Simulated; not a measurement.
# Geometry relaxation of BaTiO$_{3}$ (part 1 of 2)

System: BaTiO$_{3}$ (5 atoms in the cell).
Method: DFT, PBE, plane waves, PAW, PAW set soft_1, Ueff = 4 eV on Ti d, no spin polarisation.

The structure derives from an entry of the Crystallography Open Database. Figures and captions count atoms from 1; the log counts them from 0 in places.

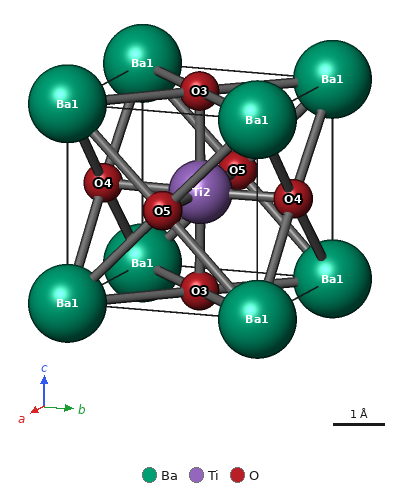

Fig. 1: The starting structure (ball-and-stick view of the cell of the calculation, seen slightly off an axis; atoms are numbered from 1 in the order of the input).

### Input
```yaml
crystal:
  lattice:
    - [4.0287722607, 0.0, 0.0]
    - [0.0, 4.0287722607, 0.0]
    - [0.0, 0.0, 4.0289133369]
  atoms:
    - { symbol: Ba, position: [0.0003119268, 0.0002079512, 0.0] }
    - { symbol: Ti, position: [0.5115433818, 0.5076955878, 0.5] }
    - { symbol: O, position: [0.4907774455, 0.4938516304, 0.0] }
    - { symbol: O, position: [0.4907738112, -0.0125100146, 0.5] }
    - { symbol: O, position: [-0.018765022, 0.4938492074, 0.5] }
basis:
  ecutwfc: 520.0
kpoints:
  mp_grid: { grid: [8, 8, 8] }
hamiltonian:
  xc: pbe
  pseudopotentials: { kind: paw, paw: { folder: soft_1 } }
  hubbard: { sites: [{ species: Ti, l: d, u_eff: 4.0 }] }
scf:
  occupations: { method: gaussian, width: 0.05 }
  convergence: { dr2_threshold: 1.0e-11 }
output:
  forces: true
  eigenvalues: true
  stress: true
relax:
  adjacent_minimum: "off"
  f_tol: 0.01
  max_steps: 50
```

Launch command:
```bash
dft run input.yaml --threads 4 --pin off --max-ram 8192MiB --backend cpu --events-out ev --progress --plain --runs-dir out
```

### Output
```
Ba: projections on atomic orbitals take those of the free atom [Kr 4d10] 5s2 5p6 6s2, of charge +0.00 (hamiltonian.pseudopotentials.projection_atoms); the dataset's partial waves leave at most 1.0e-5 of an orbital's norm unspanned inside its sphere
Ti: projections on atomic orbitals take those of the free atom [Ne] 3s2 3p6 3d2 4s2, of charge +0.00 (hamiltonian.pseudopotentials.projection_atoms); the dataset's partial waves leave at most 4.5e-7 of an orbital's norm unspanned inside its sphere
O: projections on atomic orbitals take those of the free atom [He] 2s2 2p4, of charge +0.00 (hamiltonian.pseudopotentials.projection_atoms); the dataset's partial waves leave at most 1.9e-8 of an orbital's norm unspanned inside its sphere
Engine: dft, aarch64-unknown-linux-gnu
Pseudopotentials: kind: paw
Pseudopotential: Ba, paw, valence charge 10, recommended cutoff 420 eV (normal), [file]
Pseudopotential: Ti, paw, valence charge 12, recommended cutoff 420 eV (normal), [file]
Pseudopotential: O, paw, valence charge 6, recommended cutoff 420 eV (normal), [file]
Functional definition: PBE
  parameter kappa = 0.804
  parameter beta = 0.06672455060314922
  exchange = pbe_x(kappa = kappa, mu = beta*pi^2/3)
  correlation = pbe_c(beta = beta)
Crystal: 5 atoms, lattice volume = 65.393 Å³
Basis set: ecut = 520 eV, 1791 PW (Γ), exchange–correlation on 60×60×60 points (8 copies of the dense FFT grid, shifted against one another)
Bands: 25, of which v1, the nominal top of the filled ones, is band 20 counted from 1 (19 counted from 0)
Symmetry: 2 space group operations
Space group: Pm (ITA 6), of the structure as read, at distance tolerance 4.0e-5 Å
k-points: 170 of 512 (time reversal used)
Non-local potential: Ba, projectors of the file, l = 0: 3, l = 1: 2, l = 2: 2, l = 3: 2
Non-local potential: Ti, projectors of the file, l = 0: 3, l = 1: 2, l = 2: 3, l = 3: 1
Non-local potential: O, projectors of the file, l = 0: 2, l = 1: 2, l = 2: 1
PAW form: soft (Blöchl's): semilocal exchange-correlation on the pseudo side does not see the compensation charge
PAW one-centre angular grid: Ba, 194 points (default); XC on 64 Gauss nodes
PAW one-centre angular grid: Ti, 590 points (default); XC on 64 Gauss nodes
PAW one-centre angular grid: O, 110 points (default); XC on 64 Gauss nodes
Initial density: superposition of atomic densities (chi_scale 0.1, normalization cell, long waves kept (reshape's long-wave potential 0.00 eV rms))
Initial wavefunctions: pseudopotential atomic-orbital guess
Functional: x = pbe(κ = 0.804, μ = 0.2195149727645171), c = pbe(β = 0.06672455060314922)
SCF iter   1: F=—  HF=-10156.999663 eV  |F-HF|=—  |Δ(HF+E_count)|=         —  Δρ=6.02e-2  dr2=3.53e0  ethr=3.10e-3  ⟨swp⟩=7.9  Hψ=21948  notcnv=0
preconditioner: auto → Resta (q_TF=auto, 2.514 Å⁻¹)  ε∞=5.3  [insulator: Δε(μ)=3.478 eV  Ē_g=12.128 eV  σ=0.050 eV  W_gap=1.00  n_scr=18 (ndim 8)  ℏωp=25.2 eV  f_vac=0.000  D(μ)=0.00/eV (n_scr^D=0)  ε∞_Penn≈5.3]
SCF iter   2: F=—  HF=-10156.371756 eV  |F-HF|=—  |Δ(HF+E_count)|=   6.28e-1  Δρ=3.01e-2  dr2=6.10e-1  ethr=3.10e-3  ⟨swp⟩=3.1  Hψ=10106  notcnv=0  defer=170
SCF iter   3: F=—  HF=-10156.311869 eV  |F-HF|=—  |Δ(HF+E_count)|=   5.99e-2  Δρ=1.44e-2  dr2=1.71e-1  ethr=1.52e-3  ⟨swp⟩=2.3  Hψ=6503  notcnv=0  defer=170
SCF iter   4: F=—  HF=-10156.305205 eV  |F-HF|=—  |Δ(HF+E_count)|=   6.66e-3  Δρ=7.33e-3  dr2=3.25e-2  ethr=4.27e-4  ⟨swp⟩=2.2  Hψ=7203  notcnv=0  defer=170
SCF iter   5: F=—  HF=-10156.304968 eV  |F-HF|=—  |Δ(HF+E_count)|=   2.37e-4  Δρ=1.66e-3  dr2=1.74e-3  ethr=8.12e-5  ⟨swp⟩=2.2  Hψ=7571  notcnv=0  defer=170
SCF iter   6: F=—  HF=-10156.305655 eV  |F-HF|=—  |Δ(HF+E_count)|=   6.87e-4  Δρ=5.44e-4  dr2=2.33e-4  ethr=4.35e-6  ⟨swp⟩=2.0  Hψ=6947  notcnv=0  defer=170
SCF iter   7: F=—  HF=-10156.305681 eV  |F-HF|=—  |Δ(HF+E_count)|=   2.60e-5  Δρ=1.07e-4  dr2=8.10e-6  ethr=5.81e-7  ⟨swp⟩=2.8  Hψ=7077  notcnv=0  defer=170
SCF iter   8: F=—  HF=-10156.305685 eV  |F-HF|=—  |Δ(HF+E_count)|=   4.31e-6  Δρ=4.26e-5  dr2=1.12e-6  ethr=2.02e-8  ⟨swp⟩=2.0  Hψ=6185  notcnv=0  defer=170
SCF iter   9: F=—  HF=-10156.305686 eV  |F-HF|=—  |Δ(HF+E_count)|=   4.66e-7  Δρ=1.17e-5  dr2=1.03e-7  ethr=2.80e-9  ⟨swp⟩=2.0  Hψ=6509  notcnv=0  defer=170
SCF iter  10: F=—  HF=-10156.305686 eV  |F-HF|=—  |Δ(HF+E_count)|=   2.43e-8  Δρ=1.59e-6  dr2=1.54e-9  ethr=2.57e-10  ⟨swp⟩=2.0  Hψ=5904  notcnv=0  defer=170
SCF iter  11: F=—  HF=-10156.305686 eV  |F-HF|=—  |Δ(HF+E_count)|=   1.80e-9  Δρ=4.07e-7  dr2=1.13e-10  ethr=3.85e-12  ⟨swp⟩=2.0  Hψ=6676  notcnv=0  defer=170
SCF iter  12: F=—  HF=-10156.305686 eV  |F-HF|=—  |Δ(HF+E_count)|=  3.27e-11  Δρ=2.38e-7  dr2=2.92e-11  ethr=1.00e-12  ⟨swp⟩=2.3  Hψ=6242  notcnv=0  defer=170
SCF iter  13: F=-10156.305686 eV  HF=-10156.305686 eV  |F-HF|=1.82e-12  |Δ(HF+E_count)|=  9.09e-12  Δρ=6.03e-8  dr2=2.10e-12  ethr=1.00e-12  ⟨swp⟩=12.8  Hψ=21806  notcnv=0
SCF 1 converged in 13 iterations: F = -10156.305686 eV  dr2 = 2.10e-12
  greatest PAW one-centre occupation: 0.999 electrons in one spin orbital (limit 2), on the Ti atom at site 1 (counted from 0), in its partial waves of l = 0
relax step   1: F+E_penalty+E_count = -10156.30568576 eV  Δ(F+E_penalty+E_count) = +0.000e0 eV  max|allowed force component| = 8.364e-2 eV/Å  Δτ_max = 0.0000 Å  (13 SCF iters, accepted)
Initial density: handed on by an earlier stage of this run
Initial wavefunctions: those handed on with the density
iter 1 solved again at ethr=1.10e-6 eV; its pass at ethr=3.10e-3 eV (dr2=4.41e-4 eV) is discarded
SCF iter   1: F=—  HF=-10156.306392 eV  |F-HF|=—  |Δ(HF+E_count)|=         —  Δρ=6.16e-4  dr2=4.64e-4  ethr=1.10e-6  ⟨swp⟩=2.0  Hψ=13726  notcnv=0  defer=170
preconditioner: auto → Resta (q_TF=auto, 2.514 Å⁻¹)  ε∞=5.7  [insulator: Δε(μ)=2.373 eV  Ē_g=11.922 eV  σ=0.050 eV  W_gap=1.00  n_scr=18 (ndim 8)  ℏωp=26.0 eV  f_vac=0.000  D(μ)=0.00/eV (n_scr^D=0)  ε∞_Penn≈5.7]
SCF iter   2: F=—  HF=-10156.306299 eV  |F-HF|=—  |Δ(HF+E_count)|=   9.29e-5  Δρ=3.74e-4  dr2=1.74e-4  ethr=1.10e-6  ⟨swp⟩=1.0  Hψ=4080  notcnv=0  defer=170
SCF iter   3: F=—  HF=-10156.306250 eV  |F-HF|=—  |Δ(HF+E_count)|=   4.89e-5  Δρ=2.44e-4  dr2=3.76e-5  ethr=4.35e-7  ⟨swp⟩=2.0  Hψ=6120  notcnv=0  defer=170
SCF iter   4: F=—  HF=-10156.306244 eV  |F-HF|=—  |Δ(HF+E_count)|=   6.90e-6  Δρ=5.27e-5  dr2=1.18e-6  ethr=9.41e-8  ⟨swp⟩=2.3  Hψ=6166  notcnv=0  defer=170
SCF iter   5: F=—  HF=-10156.306247 eV  |F-HF|=—  |Δ(HF+E_count)|=   3.78e-6  Δρ=1.34e-5  dr2=7.60e-8  ethr=2.95e-9  ⟨swp⟩=2.1  Hψ=6383  notcnv=0  defer=170
SCF iter   6: F=—  HF=-10156.306247 eV  |F-HF|=—  |Δ(HF+E_count)|=   6.07e-8  Δρ=5.02e-6  dr2=1.13e-8  ethr=1.90e-10  ⟨swp⟩=2.0  Hψ=6506  notcnv=0  defer=170
SCF iter   7: F=—  HF=-10156.306247 eV  |F-HF|=—  |Δ(HF+E_count)|=   4.26e-9  Δρ=2.59e-6  dr2=3.15e-9  ethr=2.83e-11  ⟨swp⟩=2.0  Hψ=6551  notcnv=0  defer=170
SCF iter   8: F=—  HF=-10156.306247 eV  |F-HF|=—  |Δ(HF+E_count)|=  7.71e-10  Δρ=9.95e-7  dr2=4.74e-10  ethr=7.89e-12  ⟨swp⟩=2.1  Hψ=5532  notcnv=0  defer=170
SCF iter   9: F=—  HF=-10156.306247 eV  |F-HF|=—  |Δ(HF+E_count)|=  2.73e-10  Δρ=2.43e-7  dr2=2.98e-11  ethr=1.18e-12  ⟨swp⟩=2.0  Hψ=6000  notcnv=0  defer=170
SCF iter  10: F=-10156.306247 eV  HF=-10156.306247 eV  |F-HF|=3.64e-12  |Δ(HF+E_count)|=  1.46e-11  Δρ=4.31e-8  dr2=1.04e-12  ethr=1.00e-12  ⟨swp⟩=10.4  Hψ=21079  notcnv=0
SCF 2 converged in 10 iterations: F = -10156.306247 eV  dr2 = 1.04e-12
relax step   2: F+E_penalty+E_count = -10156.30624743 eV  Δ(F+E_penalty+E_count) = -5.617e-4 eV  max|allowed force component| = 4.114e-2 eV/Å  Δτ_max = 0.0103 Å  (10 SCF iters, accepted)
SCF iter   1: F=—  HF=-10156.306341 eV  |F-HF|=—  |Δ(HF+E_count)|=         —  Δρ=4.56e-4  dr2=2.30e-4  ethr=3.44e-6  ⟨swp⟩=2.0  Hψ=10195  notcnv=0  defer=170
preconditioner: auto → Resta (q_TF=auto, 2.514 Å⁻¹)  ε∞=5.7  [insulator: Δε(μ)=2.368 eV  Ē_g=11.919 eV  σ=0.050 eV  W_gap=1.00  n_scr=18 (ndim 8)  ℏωp=26.0 eV  f_vac=0.000  D(μ)=0.00/eV (n_scr^D=0)  ε∞_Penn≈5.7]
SCF iter   2: F=—  HF=-10156.306291 eV  |F-HF|=—  |Δ(HF+E_count)|=   5.06e-5  Δρ=2.56e-4  dr2=7.71e-5  ethr=5.74e-7  ⟨swp⟩=1.0  Hψ=5610  notcnv=0  defer=170
SCF iter   3: F=—  HF=-10156.306269 eV  |F-HF|=—  |Δ(HF+E_count)|=   2.17e-5  Δρ=1.79e-4  dr2=1.89e-5  ethr=1.93e-7  ⟨swp⟩=2.0  Hψ=6120  notcnv=0  defer=170
SCF iter   4: F=—  HF=-10156.306265 eV  |F-HF|=—  |Δ(HF+E_count)|=   3.98e-6  Δρ=3.81e-5  dr2=7.32e-7  ethr=4.73e-8  ⟨swp⟩=2.0  Hψ=5874  notcnv=0  defer=170
SCF iter   5: F=—  HF=-10156.306267 eV  |F-HF|=—  |Δ(HF+E_count)|=   1.58e-6  Δρ=2.54e-5  dr2=3.59e-7  ethr=1.83e-9  ⟨swp⟩=2.0  Hψ=6531  notcnv=0  defer=170
SCF iter   6: F=—  HF=-10156.306266 eV  |F-HF|=—  |Δ(HF+E_count)|=   3.25e-8  Δρ=4.98e-6  dr2=8.26e-9  ethr=8.97e-10  ⟨swp⟩=2.0  Hψ=6446  notcnv=0  defer=170
SCF iter   7: F=—  HF=-10156.306266 eV  |F-HF|=—  |Δ(HF+E_count)|=   1.14e-8  Δρ=1.41e-6  dr2=6.22e-10  ethr=2.06e-11  ⟨swp⟩=2.0  Hψ=6260  notcnv=0  defer=170
SCF iter   8: F=—  HF=-10156.306266 eV  |F-HF|=—  |Δ(HF+E_count)|=   1.46e-9  Δρ=2.32e-7  dr2=2.71e-11  ethr=1.56e-12  ⟨swp⟩=2.0  Hψ=6800  notcnv=0  defer=170
SCF iter   9: F=-10156.306266 eV  HF=-10156.306266 eV  |F-HF|=1.82e-12  |Δ(HF+E_count)|=  3.09e-11  Δρ=1.10e-7  dr2=6.46e-12  ethr=1.00e-12  ⟨swp⟩=10.5  Hψ=20925  notcnv=0
SCF 3 converged in 9 iterations: F = -10156.306266 eV  dr2 = 6.46e-12
relax step   3: F+E_penalty+E_count = -10156.30626649 eV  Δ(F+E_penalty+E_count) = -1.906e-5 eV  max|allowed force component| = 4.349e-2 eV/Å  Δτ_max = 0.0071 Å  (9 SCF iters, accepted)
SCF iter   1: F=—  HF=-10156.307496 eV  |F-HF|=—  |Δ(HF+E_count)|=         —  Δρ=2.38e-3  dr2=2.63e-3  ethr=5.67e-5  ⟨swp⟩=2.6  Hψ=10928  notcnv=0  defer=170
preconditioner: auto → Resta (q_TF=auto, 2.514 Å⁻¹)  ε∞=5.7  [insulator: Δε(μ)=2.421 eV  Ē_g=11.936 eV  σ=0.050 eV  W_gap=1.00  n_scr=18 (ndim 8)  ℏωp=26.0 eV  f_vac=0.000  D(μ)=0.00/eV (n_scr^D=0)  ε∞_Penn≈5.7]
SCF iter   2: F=—  HF=-10156.306985 eV  |F-HF|=—  |Δ(HF+E_count)|=   5.11e-4  Δρ=1.26e-3  dr2=7.05e-4  ethr=6.57e-6  ⟨swp⟩=1.1  Hψ=5627  notcnv=0  defer=170
SCF iter   3: F=—  HF=-10156.306900 eV  |F-HF|=—  |Δ(HF+E_count)|=   8.47e-5  Δρ=7.64e-4  dr2=3.63e-4  ethr=1.76e-6  ⟨swp⟩=2.0  Hψ=6526  notcnv=0  defer=170
SCF iter   4: F=—  HF=-10156.306842 eV  |F-HF|=—  |Δ(HF+E_count)|=   5.84e-5  Δρ=1.62e-4  dr2=1.40e-5  ethr=9.08e-7  ⟨swp⟩=2.1  Hψ=5745  notcnv=0  defer=170
SCF iter   5: F=—  HF=-10156.306842 eV  |F-HF|=—  |Δ(HF+E_count)|=   2.78e-8  Δρ=7.40e-5  dr2=2.44e-6  ethr=3.50e-8  ⟨swp⟩=2.1  Hψ=5884  notcnv=0  defer=170
SCF iter   6: F=—  HF=-10156.306842 eV  |F-HF|=—  |Δ(HF+E_count)|=   3.26e-7  Δρ=2.50e-5  dr2=4.35e-7  ethr=6.10e-9  ⟨swp⟩=2.0  Hψ=6604  notcnv=0  defer=170
SCF iter   7: F=—  HF=-10156.306842 eV  |F-HF|=—  |Δ(HF+E_count)|=   2.96e-8  Δρ=6.64e-6  dr2=3.20e-8  ethr=1.09e-9  ⟨swp⟩=2.0  Hψ=5544  notcnv=0  defer=170
SCF iter   8: F=—  HF=-10156.306842 eV  |F-HF|=—  |Δ(HF+E_count)|=   1.10e-8  Δρ=1.65e-6  dr2=2.32e-9  ethr=7.99e-11  ⟨swp⟩=2.1  Hψ=6258  notcnv=0  defer=170
SCF iter   9: F=—  HF=-10156.306842 eV  |F-HF|=—  |Δ(HF+E_count)|=  4.02e-10  Δρ=6.36e-7  dr2=2.87e-10  ethr=5.80e-12  ⟨swp⟩=2.1  Hψ=6716  notcnv=0  defer=170
SCF iter  10: F=—  HF=-10156.306842 eV  |F-HF|=—  |Δ(HF+E_count)|=  1.26e-10  Δρ=5.65e-7  dr2=1.69e-10  ethr=1.00e-12  ⟨swp⟩=2.0  Hψ=6430  notcnv=0  defer=170
SCF iter  11: F=-10156.306842 eV  HF=-10156.306842 eV  |F-HF|=3.64e-12  |Δ(HF+E_count)|=  3.09e-11  Δρ=1.26e-7  dr2=8.63e-12  ethr=1.00e-12  ⟨swp⟩=9.7  Hψ=23123  notcnv=0
SCF 4 converged in 11 iterations: F = -10156.306842 eV  dr2 = 8.63e-12
relax step   4: F+E_penalty+E_count = -10156.30684166 eV  Δ(F+E_penalty+E_count) = -5.752e-4 eV  max|allowed force component| = 2.687e-2 eV/Å  Δτ_max = 0.0180 Å  (11 SCF iters, accepted)
```
